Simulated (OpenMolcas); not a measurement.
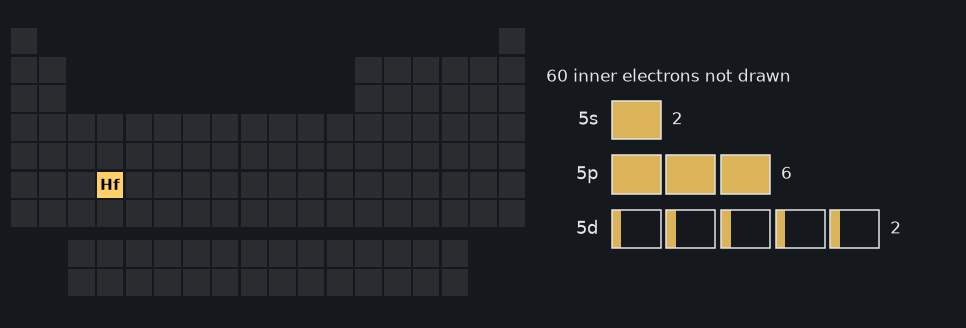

Left, the place of hafnium in the periodic table; right, the outer shells of the leading configuration of the lowest level: a box for each of the 2l + 1 orbitals, shaded by the share of the shell that is filled, with the electron count at the right.

Multiconfigurational calculation for Hf²⁺

System: Hf²⁺.
Method: state-averaged SS-CASPT2, IPEA shift 0.35, imaginary shift 0.5 hartree, closed shells 5s 5p correlated, active space 2 electrons in the shells 5d 6d, basis ANO-RCC-VQZP, DKH4 scalar Hamiltonian, spin-orbit coupling by RASSI with atomic mean-field integrals (OpenMolcas).

## Input file
```
&GATEWAY
Coord
1

Hf 0.0 0.0 0.0
Basis=ANO-RCC-VQZP
Group=XYZ
NoMove
AngMom=0.0 0.0 0.0
AMFI
&SEWARD
Relativistic=R04O02
&RASSCF
FileOrb=start.orb
Symmetry=1
Spin=3
nActEl=2 0 0
Inactive=15 19
Ras2=5 0
CIRoot=10 10 1
SDav=10
CIMx=300
Iter=120 100
PrWF=0.3
OrbListing=Nothing
MaxOrb=0
Atom
>>> COPY $Project.JobIph JOBPRE
&RASSCF
FileOrb=start.orb
Symmetry=1
Spin=3
nActEl=2 0 0
Inactive=15 19
Ras2=10 0
CIRoot=10 10 1
SDav=45
CIMx=300
Iter=120 100
PrWF=0.3
OrbListing=Nothing
MaxOrb=0
Atom
>>> COPY $Project.JobIph JOB001
&RASSCF
FileOrb=start.orb
Symmetry=1
Spin=1
nActEl=2 0 0
Inactive=15 19
Ras2=10 0
CIRoot=27 27 1
SDav=55
CIMx=300
Iter=120 100
PrWF=0.3
OrbListing=Nothing
MaxOrb=0
Atom
CIOnly
>>> COPY $Project.JobIph JOB002
&RASSI
NrOfJobIphs=2 10 15
1 2 3 4 5 6 7 8 9 10
1 2 3 4 5 6 7 8 9 10 11 12 13 14 15
IphNames
JOB001
JOB002
EJob
SpinOrbit
DIPRint=1.0
SOCoupling=1000.0
Subsets=2
MEES
Property=10
'ANGMOM' 1 'ANGMOM' 2 'ANGMOM' 3 'MLTPL  1' 1 'MLTPL  1' 2 'MLTPL  1' 3
'AMFI' 1 'AMFI' 2 'AMFI' 3 'MLTPL  2' 6
SOProperty=3
'ANGMOM' 1 'ANGMOM' 2 'ANGMOM' 3
>>> COPY JOB001 $Project.JobIph
&CASPT2
Multistate=10 1 2 3 4 5 6 7 8 9 10
NoMult
Frozen=14 16
IPEA=0.35
Imaginary=0.5
MaxIter=60
WThr=0.0 0.3 0.05
PrWF=0.5
NoMix
>>> COPY JOB002 $Project.JobIph
&CASPT2
Multistate=15 1 2 3 4 5 6 7 8 9 10 11 12 13 14 15
NoMult
Frozen=14 16
IPEA=0.35
Imaginary=0.5
MaxIter=60
WThr=0.0 0.3 0.05
PrWF=0.5
NoMix
```

The file start.orb holds starting orbitals from an earlier step. A driver script formed the levels outside the program, from RASSI's spin-orbit matrix and the CASPT2 energies (for multi-state variants, the effective Hamiltonian), averaged over the components of each term or state. The log and the time are those of the CASPT2 step.

Hardware: 1 thread of Intel Xeon (Granite Rapids), 128 GiB of memory available, shared host.

Command:
```bash
OMP_NUM_THREADS=1 MOLCAS_MEM=2252 MOLCAS_PROJECT=a pymolcas a.inp > a.log  # once for each step of the input, in one work folder
```

## Log (extracts)
```
--- CASPT2 ---
Orbital specifications:
      -----------------------

      Symmetry species                           1   2
                                                ag  au
      Frozen orbitals                           14  16
      Inactive orbitals                          1   3
      Active orbitals                           10   0
      Secondary orbitals                        41  55
      Deleted orbitals                           0   0
      Number of basis functions                 66  74
Type of calculation                        SS-CASPT2
      Fock operator                              state-specific
      IPEA shift                                 0.35
      Real shift                                 0.00
      Imaginary shift                            0.50
      The input orbitals will be transformed to quasi-canonical
Reference energy:      -15073.7715717080
      E2 (Non-variational):      -0.2268506333
      Shift correction:          -0.0025396751
      E2 (Variational):          -0.2293903083
      Total energy:          -15074.0009620163
      Residual norm:              0.0000001837
      Reference weight:           0.95983
      Contributions to the CASPT2 correlation energy
      Active & Virtual Only:         -0.0034849730
      One Inactive Excited:          -0.0715030651
      Two Inactive Excited:          -0.1518625952
Reference energy:      -15073.7715717080
      E2 (Non-variational):      -0.2264772797
      Shift correction:          -0.0025054994
      E2 (Variational):          -0.2289827791
      Total energy:          -15074.0005544871
      Residual norm:              0.0000001745
      Reference weight:           0.96004
      Contributions to the CASPT2 correlation energy
      Active & Virtual Only:         -0.0034381295
      One Inactive Excited:          -0.0712416542
      Two Inactive Excited:          -0.1517974960
::    CASPT2 Root  1     Total energy: -15074.00096202
::    CASPT2 Root  2     Total energy: -15074.00055449
::    CASPT2 Root  3     Total energy: -15074.00067481
::    CASPT2 Root  4     Total energy: -15074.00072951
::    CASPT2 Root  5     Total energy: -15074.00008803
::    CASPT2 Root  6     Total energy: -15074.00124559
::    CASPT2 Root  7     Total energy: -15074.00068038
::    CASPT2 Root  8     Total energy: -15073.96346409
::    CASPT2 Root  9     Total energy: -15073.96350042
::    CASPT2 Root 10     Total energy: -15073.96350118
--- CASPT2 ---
Orbital specifications:
      -----------------------

      Symmetry species                           1   2
                                                ag  au
      Frozen orbitals                           14  16
      Inactive orbitals                          1   3
      Active orbitals                           10   0
      Secondary orbitals                        41  55
      Deleted orbitals                           0   0
      Number of basis functions                 66  74
Type of calculation                        SS-CASPT2
      Fock operator                              state-specific
      IPEA shift                                 0.35
      Real shift                                 0.00
      Imaginary shift                            0.50
      The input orbitals will be transformed to quasi-canonical
Reference energy:      -15073.7351944747
      E2 (Non-variational):      -0.2354023627
      Shift correction:          -0.0037713239
      E2 (Variational):          -0.2391736866
      Total energy:          -15073.9743681613
      Residual norm:              0.0000005167
      Reference weight:           0.95540
      Contributions to the CASPT2 correlation energy
      Active & Virtual Only:         -0.0119152734
      One Inactive Excited:          -0.0690073035
      Two Inactive Excited:          -0.1544797857
Reference energy:      -15073.7351944747
      E2 (Non-variational):      -0.2354125040
      Shift correction:          -0.0037712682
      E2 (Variational):          -0.2391837722
      Total energy:          -15073.9743782469
      Residual norm:              0.0000005166
      Reference weight:           0.95540
      Contributions to the CASPT2 correlation energy
      Active & Virtual Only:         -0.0119151129
      One Inactive Excited:          -0.0689965930
      Two Inactive Excited:          -0.1545007980
::    CASPT2 Root  1     Total energy: -15073.97436816
::    CASPT2 Root  2     Total energy: -15073.97437825
::    CASPT2 Root  3     Total energy: -15073.97437149
::    CASPT2 Root  4     Total energy: -15073.97436424
::    CASPT2 Root  5     Total energy: -15073.97436238
::    CASPT2 Root  6     Total energy: -15073.95424616
::    CASPT2 Root  7     Total energy: -15073.95444805
::    CASPT2 Root  8     Total energy: -15073.95463485
::    CASPT2 Root  9     Total energy: -15073.95464120
::    CASPT2 Root 10     Total energy: -15073.95455010
::    CASPT2 Root 11     Total energy: -15073.95500839
::    CASPT2 Root 12     Total energy: -15073.95477025
::    CASPT2 Root 13     Total energy: -15073.95467086
::    CASPT2 Root 14     Total energy: -15073.95364681
::    CASPT2 Root 15     Total energy: -15073.89097872
```

## Spin-orbit levels, grouped by J and assigned

```tsv
Configuration	Level	E (cm⁻¹)	LS purity (%)	Landé g
5d²	³F₂	0	93	0.692
5d²	³F₃	3,306	100	1.084
5d²	³F₄	6,383	96	1.240
5d²	¹D₂	9,250	68	1.109
5d²	³P₀	9,798	96	–
5d²	³P₁	11,500	100	1.501
5d²	³P₂	14,600	74	1.367
5d²	¹G₄	14,660	96	1.011
5d²	¹S₀	29,110	96	–
```

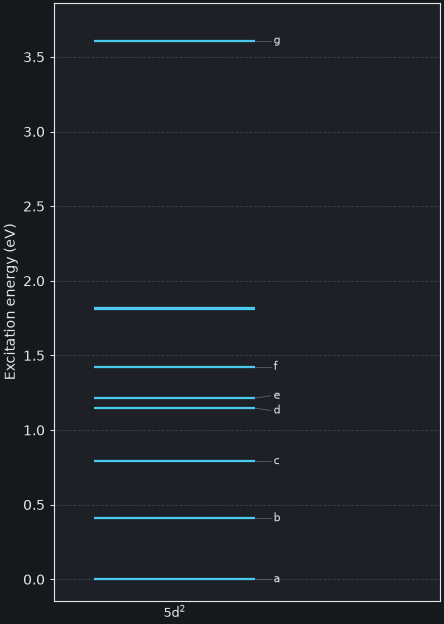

The lowest computed levels of Hf²⁺, 7 of them lettered. a: 5d² ³F₂ at 0; b: 5d² ³F₃ at 0.410 eV; c: 5d² ³F₄ at 0.791 eV; d: 5d² ¹D₂ at 1.15 eV; e: 5d² ³P₀ at 1.21 eV; f: 5d² ³P₁ at 1.43 eV; g: 5d² ¹S₀ at 3.61 eV.

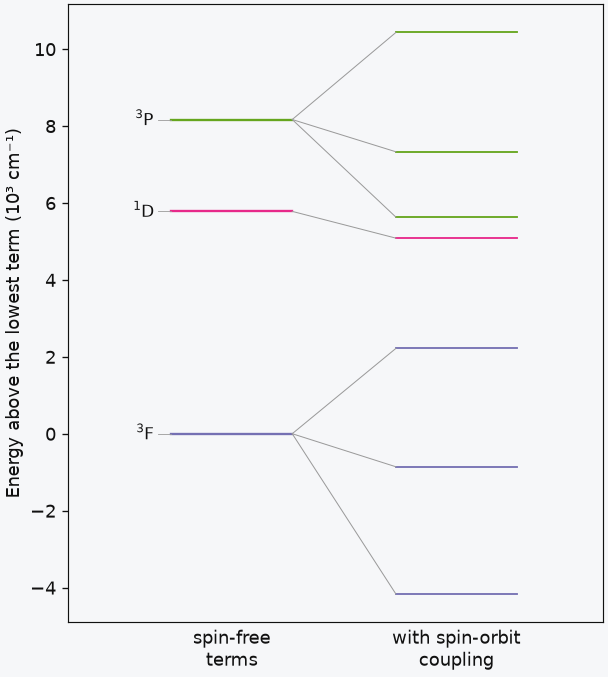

Terms of Hf III (Hf²⁺) without and with spin-orbit coupling; the J values are left off. ³F (at 0) splits over 6,380 cm⁻¹ into J = 2, 3, 4 from the bottom up (normal); ¹D (at 5,780 cm⁻¹) gives the one level J = 2; ³P (at 8,170 cm⁻¹) splits over 4,800 cm⁻¹ into J = 0, 1, 2 from the bottom up (normal). The ground level lies 4,170 cm⁻¹ below the lowest term.

## Summary

| quantity | value |
| --- | --- |
| outcome | converged; degenerate states are split by up to 299 cm⁻¹ |
| lowest level | 5d² ³F₂ |
| first excited level | 5d² ³F₃, 3,306 cm⁻¹ |
| energy of the lowest spin-free term | −15074.00070 hartree |
| energy of the lowest spin-orbit level | −15074.01968 hartree |
| CASPT2 correlation energy | −0.2291 hartree |
| largest spread among components of a term | 298.8 cm⁻¹ |
| lowest reference weight | 0.948 |
| wall time | 66 s |

## Notes

The components of ¹G, which symmetry makes degenerate, are split by 299 cm⁻¹ in CASPT2, and those of 1 more by over 50 cm⁻¹. This is an artefact; the levels of such states rest on averages and are uncertain by about as much. Caveats: extra active shells serve correlation only, their own levels not computed; only configurations of the active space are included; some levels are strong mixtures of terms (leading term under 70 %).
